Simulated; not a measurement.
## Single-point calculation, with input and output: Al₂Ru (part 1 of 2)

- system: Al₂Ru (slab, 18 atoms in the cell)
- method: DFT LDA, scalar-relativistic, plane waves, PAW, no spin polarisation

The structure derives from a Materials Project entry. It belongs to a series of runs on one base structure; here: functional: lda. Figures and captions count atoms from 1; the log counts them from 0 in places.

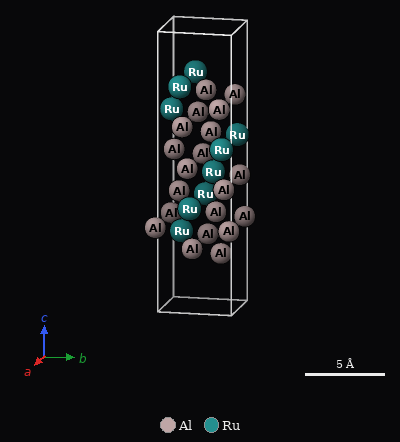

Figure 1. The structure (spheres-only view of the cell of the calculation, with the vacuum cut short, seen slightly off an axis). An atom can appear more than once, as a periodic image.

Input file
```yaml
crystal:
  lattice:
    - [4.4543674356, 0.0, 0.0]
    - [0.0, 4.7869113598, 0.0]
    - [0.0, 0.0, 26.2003068376]
  atoms:
    - { symbol: Al, position: [0.5, 0.7502776404, 0.2862561895] }
    - { symbol: Al, position: [0.0, 0.4661941527, 0.3135376954] }
    - { symbol: Ru, position: [0.5, 0.2164717931, 0.337519385] }
    - { symbol: Al, position: [0.0, 0.9667494336, 0.3615010746] }
    - { symbol: Al, position: [0.5, 0.6826659459, 0.3887825805] }
    - { symbol: Ru, position: [0.0, 0.4329435863, 0.4127642701] }
    - { symbol: Al, position: [0.5, 0.1832212267, 0.4367459597] }
    - { symbol: Al, position: [0.0, 0.899137739, 0.4640274656] }
    - { symbol: Ru, position: [0.5, 0.6494153794, 0.4880091552] }
    - { symbol: Al, position: [0.0, 0.3996930199, 0.5119908448] }
    - { symbol: Al, position: [0.5, 0.1156095322, 0.5392723507] }
    - { symbol: Ru, position: [0.0, 0.8658871726, 0.5632540403] }
    - { symbol: Al, position: [0.5, 0.616164813, 0.5872357299] }
    - { symbol: Al, position: [0.0, 0.3320813253, 0.6145172358] }
    - { symbol: Ru, position: [0.5, 0.0823589657, 0.6384989254] }
    - { symbol: Al, position: [0.0, 0.8326366062, 0.662480615] }
    - { symbol: Al, position: [0.5, 0.5485531185, 0.6897621209] }
    - { symbol: Ru, position: [0.0, 0.2988307589, 0.7137438105] }
basis:
  ecutwfc: 420
kpoints:
  mp_grid: { grid: [8, 7, 1] }
hamiltonian:
  xc: lda
scf:
  occupations: { method: gaussian, width: 0.1 }
output:
  forces: true
  stress: true
  eigenvalues: true
  write_density: true
  write_potential: true
  elf: true
  volumetric_format: npy
efield:
  axis: 3
  dipole_correction: true
  ramp_width: 0.04
```

Run as:
```bash
dft run input.yaml --threads 2 --pin off --max-ram 5120MiB --backend cpu --events-out ev --progress --plain --runs-dir out
```

Output
```
Engine: dft, x86_64-unknown-linux-gnu
Pseudopotentials: kind: paw
Pseudopotential: Al, paw, valence charge 3, recommended cutoff 420 eV (normal), Al.paw
Pseudopotential: Ru, paw, valence charge 16, recommended cutoff 420 eV (normal), Ru.paw
Functional definition: SPW92
  exchange = slater_x
  correlation = pw_c
Crystal: 18 atoms, lattice volume = 558.660 Å³
Basis set: ecut = 420 eV, 10855 PW (Γ)
Bands: 84, of which v1, the nominal top of the filled ones, is band 66 counted from 1 (65 counted from 0)
Symmetry: 2 space group operations
Space group: Pm (ITA 6), of the structure as read, at distance tolerance 8.2e-5 Å
k-points: 20 of 56 (time reversal used)
Non-local potential: Al, projectors of the file, l = 0: 2, l = 1: 2, l = 2: 1
Non-local potential: Ru, projectors of the file, l = 0: 3, l = 1: 2, l = 2: 2, l = 3: 1
PAW form: soft (Blöchl's): semilocal exchange-correlation on the pseudo side does not see the compensation charge
PAW frozen core: Al, regenerated for the run's functional, and the local potential with it (the file was generated under x = pbe(κ = 0.804, μ = 0.2195149727645171), c = pbe(β = 0.06672455060314922))
PAW frozen core: Ru, regenerated for the run's functional, and the local potential with it (the file was generated under x = pbe(κ = 0.804, μ = 0.2195149727645171), c = pbe(β = 0.06672455060314922))
PAW one-centre angular grid: Al, 110 points (default); XC on 64 Gauss nodes
PAW one-centre angular grid: Ru, 590 points (default); XC on 64 Gauss nodes
Initial density: superposition of atomic densities (neutral atoms: chi_scale 0, normalization atom), corrected by the library's trained network
Initial wavefunctions: pseudopotential atomic-orbital guess
Functional: x = slater, c = lda
SCF iter   1: F=—  HF=-40708.640632 eV  |F-HF|=—  |Δ(HF+E_count)|=         —  Δρ=5.32e-3  dr2=4.01e-1  ethr=1.77e-3  p=-0.001 e·Å  D=-3.46e-4 V/Å  ΔV_dip=0.01 eV  dr2_dipole=2.17e-1  V_vac-E_F(+/−)=4.48/4.47 eV  ⟨swp⟩=8.9  Hψ=8503  notcnv=0  defer=17
efield: sawtooth ramp at fractional position 0.9800 (placed from the atoms, in the widest stretch of the axis that holds none; the zero of the levels goes with the place), width 0.0400; the density the first Hamiltonian is built on has a dipole p = -0.001 e·Å; the dipole correction subtracts the counter field D = -3.46e-4 V/Å, which shifts the + side's vacuum level by +0.01 eV against the − side's; the planar-averaged density in the ramp window peaks in size at 2.9e-5 e/Å³
preconditioner: auto → LDOS  [metal: Δε(μ)=0.044 eV  Ē_g=5.645 eV  σ=0.100 eV  W_gap=0.24  n_scr=100 (ndim 8)  ℏωp=14.4 eV  f_vac=0.460  D(μ)=5.43/eV (n_scr^D=12)  β→1.0]
SCF iter   2: F=—  HF=-40708.662377 eV  |F-HF|=—  |Δ(HF+E_count)|=   2.17e-2  Δρ=6.15e-3  dr2=4.23e-1  ethr=3.04e-4  p=-0.038 e·Å  D=-1.23e-2 V/Å  ΔV_dip=0.32 eV  dr2_dipole=4.74e-2  V_vac-E_F(+/−)=4.39/4.07 eV  ⟨swp⟩=2.0  Hψ=2725  notcnv=0  defer=209
SCF iter   3: F=—  HF=-40708.612572 eV  |F-HF|=—  |Δ(HF+E_count)|=   4.98e-2  Δρ=2.28e-3  dr2=4.80e-2  ethr=3.04e-4  p=-0.027 e·Å  D=-8.65e-3 V/Å  ΔV_dip=0.23 eV  dr2_dipole=2.58e-5  V_vac-E_F(+/−)=4.41/4.19 eV  ⟨swp⟩=2.0  Hψ=2333  notcnv=0  defer=209
SCF iter   4: F=—  HF=-40708.605991 eV  |F-HF|=—  |Δ(HF+E_count)|=   6.58e-3  Δρ=3.86e-4  dr2=1.19e-3  ethr=3.64e-5  p=-0.026 e·Å  D=-8.34e-3 V/Å  ΔV_dip=0.22 eV  dr2_dipole=8.48e-5  V_vac-E_F(+/−)=4.40/4.19 eV  ⟨swp⟩=3.1  Hψ=2819  notcnv=0  defer=209
SCF iter   5: F=—  HF=-40708.606020 eV  |F-HF|=—  |Δ(HF+E_count)|=   2.90e-5  Δρ=1.86e-4  dr2=3.25e-4  ethr=8.98e-7  p=-0.026 e·Å  D=-8.37e-3 V/Å  ΔV_dip=0.22 eV  dr2_dipole=3.58e-6  V_vac-E_F(+/−)=4.39/4.18 eV  ⟨swp⟩=2.5  Hψ=2634  notcnv=0  defer=209
SCF iter   6: F=—  HF=-40708.606032 eV  |F-HF|=—  |Δ(HF+E_count)|=   1.21e-5  Δρ=1.08e-4  dr2=1.29e-4  ethr=2.46e-7  p=-0.026 e·Å  D=-8.39e-3 V/Å  ΔV_dip=0.22 eV  dr2_dipole=7.99e-7  V_vac-E_F(+/−)=4.39/4.17 eV  ⟨swp⟩=2.4  Hψ=2411  notcnv=0  defer=209
SCF iter   7: F=—  HF=-40708.606031 eV  |F-HF|=—  |Δ(HF+E_count)|=   7.67e-7  Δρ=3.43e-5  dr2=1.06e-5  ethr=9.80e-8  p=-0.026 e·Å  D=-8.36e-3 V/Å  ΔV_dip=0.22 eV  dr2_dipole=1.41e-8  V_vac-E_F(+/−)=4.39/4.17 eV  ⟨swp⟩=2.0  Hψ=2027  notcnv=0  defer=209
SCF iter   8: F=—  HF=-40708.606083 eV  |F-HF|=—  |Δ(HF+E_count)|=   5.19e-5  Δρ=2.34e-5  dr2=6.00e-6  ethr=8.02e-9  p=-0.026 e·Å  D=-8.33e-3 V/Å  ΔV_dip=0.22 eV  dr2_dipole=7.20e-8  V_vac-E_F(+/−)=4.39/4.17 eV  ⟨swp⟩=2.1  Hψ=2448  notcnv=0  defer=85
SCF iter   9: F=—  HF=-40708.606084 eV  |F-HF|=—  |Δ(HF+E_count)|=   3.39e-7  Δρ=8.77e-6  dr2=9.45e-7  ethr=4.55e-9  p=-0.026 e·Å  D=-8.31e-3 V/Å  ΔV_dip=0.22 eV  dr2_dipole=1.38e-7  V_vac-E_F(+/−)=4.39/4.17 eV  ⟨swp⟩=2.0  Hψ=1994  notcnv=0  defer=85
SCF iter  10: F=—  HF=-40708.606084 eV  |F-HF|=—  |Δ(HF+E_count)|=   1.26e-7  Δρ=3.61e-6  dr2=1.57e-7  ethr=7.16e-10  p=-0.026 e·Å  D=-8.30e-3 V/Å  ΔV_dip=0.22 eV  dr2_dipole=3.08e-8  V_vac-E_F(+/−)=4.39/4.17 eV  ⟨swp⟩=2.0  Hψ=2024  notcnv=0  defer=85
SCF iter  11: F=-40708.606084 eV  HF=-40708.606084 eV  |F-HF|=1.37e-8  |Δ(HF+E_count)|=   8.15e-8  Δρ=1.49e-6  dr2=2.45e-8  ethr=7.58e-11  p=-0.026 e·Å  D=-8.30e-3 V/Å  ΔV_dip=0.22 eV  dr2_dipole=7.93e-10  V_vac-E_F(+/−)=4.39/4.17 eV  ⟨swp⟩=23.9  Hψ=14546  notcnv=0
SCF 1 converged in 11 iterations: F = -40708.606084 eV  dr2 = 2.45e-8
  greatest PAW one-centre occupation: 1.000 electrons in one spin orbital (limit 2), on the Ru atom at site 17 (counted from 0), in its partial waves of l = 0
```

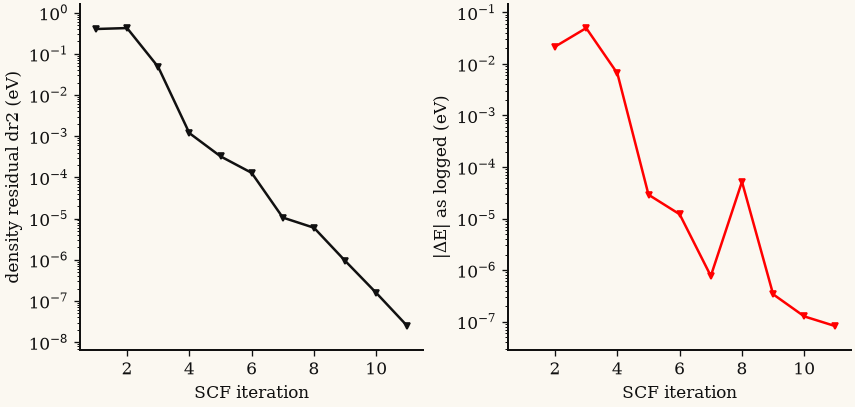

Figure 2. Convergence of the self-consistent field: density residual dr2 and size of the energy change against the SCF iteration. The residual falls almost steadily, with no more than small rises.

```
WARN: The output density's exchange-correlation potential varies sharply where the density is thin. Do not read a vacuum level from v_tot or v_xc, or from such a field of the output density. On a cell that repeats whose density bears no net charge and no dipole along the vacuum's axis use v_es (v_loc + v_h of the components); under efield.dipole_correction with no amplitude use v_es + v_field, which holds any external_charges[].barrier, or the levels of the report's work_function block, which leave it out; under a non-zero efield.amplitude the vacuum is tilted and has no level; on a cell that repeats and bears such a dipole with no correction it is tilted too, and efield.dipole_correction with no amplitude gives each side of its ramp a level where efield: is served; in a cell that repeats whose density bears a net charge (total_charge, or a fill off its count) it is curved and has none; of a slab under crystal.periodic whose density bears no net charge use v_es, which has a level on each side, short of where the two are joined; of another it falls or rises all the way out and has none; of a slab beside external_charges read slab_vacuum_level instead, which it has where they leave it neutral. The grid or the basis barely resolves most such structure, and the values can differ between equally converged runs; as a rule a tighter scf.convergence.dr2_threshold does not remove it. Where the density itself ripples (under the LDA too) a higher basis.ecutwfc lessens it. The files hold the spikes' plane waves up to the density's cutoff. Files: v_tot_of_output_density and the like, and their columns of v_z.tsv (output.write_potential); v_xc_of_output_density and the like, and their columns of v_comp_z.tsv (output.write_potential_components). Measured: with its Gaussian average of σ = 0.25 Å subtracted twice, the exchange-correlation potential is over 0.1 eV at 221 of the grid points where the equally averaged density (valence and model cores) is under 1e-3 e/Å³, and 0.282 eV at the most among them, at an averaged density of 3.3e-5 e/Å³. The input density's (outcome.potential() and, of a run that writes arrays, v_tot and v_xc) is over 0.1 eV, so measured, at 223 points of its own thin density, 0.279 eV at the most. See output.write_potential in the manual, Limitations
SCF converged after 11 iterations
Free energy (F): -40708.606084 eV
Harris-Foulkes:  -40708.606084 eV  (|F-HF|=1.37e-8)
Internal energy: -40708.573070 eV  (E = F + TS)
E sigma→0 (E₀):  -40708.589577 eV
Entropy (-TS):   -0.033014 eV (-1.834 meV/atom)
Fermi energy:    3.676413 eV
Dipole field:    D = -0.008318 V/Å  (p = -0.025681 e·Å, saw-weighted, corrected)
Work function:   Φ+ = 4.3867 eV   Φ− = 4.1688 eV
Levels:          The Fermi level and band energies are counted from a zero that moves with the ramp; work functions are not
--- Per-component energies (eV) ---
  E_band       = -2163.509646
  E_kinetic    = 3377.011864
  E_local      = -109916.217402  (includes V_loc(G=0)·N_el)
  E_nonlocal   = 2228.983442
  E_hartree    = 52667.735031
  E_xc         = -1609.045519
  E_vxc        = -1784.632168  (∫ρ·V_xc dr)
  E_paw        = -25373.186681  (= ΣΔE_a)
  E_vpaw       = -1404.551416  (= ΣTr[D̂ρ^β])
  E_aug_tail   = -0.001381  (compensation charges beyond the density's cutoff)
  E_efield     = 0.000107  (sawtooth field / dipole correction)
  E_vefield    = 0.442395  (∫n·V_field dr)
  E_ewald      = 37912.048761
  E_core_change = 4.098708  (= ΣΔE_core)
  E_smearing   = -0.033014  (= −TS)
  E_closure    = -0.000000  (closes the sum)
  Σ components = -40708.606084   (vs F -40708.606084, Δ=0.00e0)
```

Timing: the LDA single point behind this (18 atoms in its input) took 47 s of wall time on 2 threads of Intel Xeon 6975P-C (Granite Rapids), with a peak memory of 1.3 GiB. The host was shared with other jobs. The program was a development build.
